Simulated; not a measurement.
# Run report: H₂, geometry relaxation

H₂, computed with RKS PBE0-D4/def2-TZVP.

Figures and captions count atoms from 1; the log counts them from 0 in places.

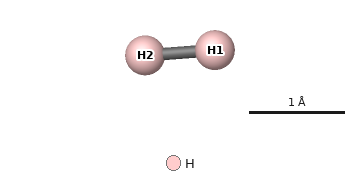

Figure 1. The structure as given in the input (ball-and-stick view, seen at a tilt; atoms are numbered from 1 in the order of the input).

### The input
```yaml
crystal:
  periodic: [false, false, false]
  atoms:
    - {symbol: H, position_ang: [-1.088511, -0.546784, -3.797567]}
    - {symbol: H, position_ang: [-0.897082, 0.173709, -3.840080]}
basis:
  gaussian: {orbitals: def2-TZVP}
hamiltonian: {xc: pbe0, dispersion: d4}
relax: {f_tol: 0.005, max_steps: 200}
```

Machine: 4 threads of Intel Xeon, 31 GiB of memory available, shared host.

Run as:
```bash
dft run in.yaml --threads 4 --pin off --events-out ev --progress --plain --max-ram 9574MiB
```

### Log
```
Functional definition: PBE0
  name "PBE0"
  cite "Adamo & Barone, J. Chem. Phys. 110, 6158 (1999) doi:10.1063/1.478522"
  cite "Perdew, Burke & Ernzerhof, Phys. Rev. Lett. 77, 3865 (1996) doi:10.1103/PhysRevLett.77.3865"
  parent pbe
  parameter a = 0.25
  parameter kappa = 0.804
  parameter beta = 0.06672455060314922
  exchange = (1 - a)*pbe_x(kappa = kappa, mu = beta*pi^2/3) + a*exact_x
  correlation = pbe_c(beta = beta)
88 factors; their error is unknown
mean field evaluation 1: about -31.7044 eV, gradient 5.0e0 eV
mean field evaluation 2: about -31.7888 eV, gradient 7.4e-1 eV
mean field evaluation 4: about -31.7886 eV, gradient 6.0e-2 eV
mean field evaluation 8: about -31.7886 eV, gradient 1.7e-5 eV
mean field -31.78864640 eV, -1.1682112083 hartree, gradient 1.7e-5 eV, S^2 0.000000; 0 other end points of the search recorded, 0 dependent functions left out
the calculation of the forces begins
reference -31.78866227 eV, -1.1682117913 hartree; 1, 1 occupied and 11, 11 virtual orbitals, 88 factors
relax step   1: F+E_penalty+E_count = -31.79025314 eV  Δ(F+E_penalty+E_count) = +0.000e0 eV  max|allowed force component| = 2.033e-2 eV/Å  Δτ_max = 0.0000 Å  (15 SCF iters, accepted)
these checks for a lower state are left out or cut short: starts, cluster_reference, orbital_swaps, neighbouring_geometries, increment
88 factors; their error is unknown
mean field -31.78865275 eV, -1.1682114414 hartree, gradient 2.4e-5 eV, S^2 0.000000; 0 other end points of the search recorded, 0 dependent functions left out
the calculation of the forces begins
reference -31.78866861 eV, -1.1682120244 hartree; 1, 1 occupied and 11, 11 virtual orbitals, 88 factors
relax step   2: F+E_penalty+E_count = -31.79025929 eV  Δ(F+E_penalty+E_count) = -6.155e-6 eV  max|allowed force component| = 5.184e-4 eV/Å  Δτ_max = 0.0003 Å  (11 SCF iters, accepted)
88 factors; their error is unknown
mean field evaluation 16: about -31.7887 eV, gradient 2.4e-5 eV
mean field -31.78865275 eV, -1.1682114414 hartree, gradient 2.4e-5 eV, S^2 0.000000; 1 other end points of the search recorded, 0 dependent functions left out
the calculation of the forces begins
reference -31.78866861 eV, -1.1682120244 hartree; 1, 1 occupied and 11, 11 virtual orbitals, 88 factors
Total energy: -31.79027516 eV, -1.1682710638 hartree
Atom 0 at    -1.088438    -0.546509    -3.797583 Å, force     0.000138     0.000518    -0.000031 eV/Å
Atom 1 at    -0.897155     0.173434    -3.840064 Å, force    -0.000138    -0.000518     0.000031 eV/Å
Dipole moment:     0.000000     0.000000    -0.000000 e Å
```

### Trajectory as extended XYZ (Å, eV, eV/Å), 2 frames, from step=1 to step=2
```
2
Properties=species:S:1:pos:R:3:forces:R:3 step=1 energy=-31.79025
H    -1.0885   -0.5468   -3.7976    0.0054   0.0203  -0.0012
H    -0.8971    0.1737   -3.8401   -0.0054  -0.0203   0.0012
2
Properties=species:S:1:pos:R:3:forces:R:3 step=2 energy=-31.79026
H    -1.0884   -0.5465   -3.7976    0.0001   0.0005   0.0000
H    -0.8972    0.1734   -3.8401   -0.0001  -0.0005   0.0000
```

### Summary

```tsv
quantity	value
outcome	converged
total energy	−31.7903 eV
mean-field energy	−31.7887 eV
dispersion energy	−0.0016 eV
SCF solution under orbital rotations	stable
largest force (length of the vector) at the end	0.001 eV/Å
dipole moment	0.00 D
peak memory	0.6 GiB
```

Cost: the PBE0-D4/def2-TZVP relaxation behind this (2 atoms in its input) took 0.1 s (wall time) on 4 threads of Intel Xeon 6975P-C. The machine was shared, so the time is rough. The program was a development build.
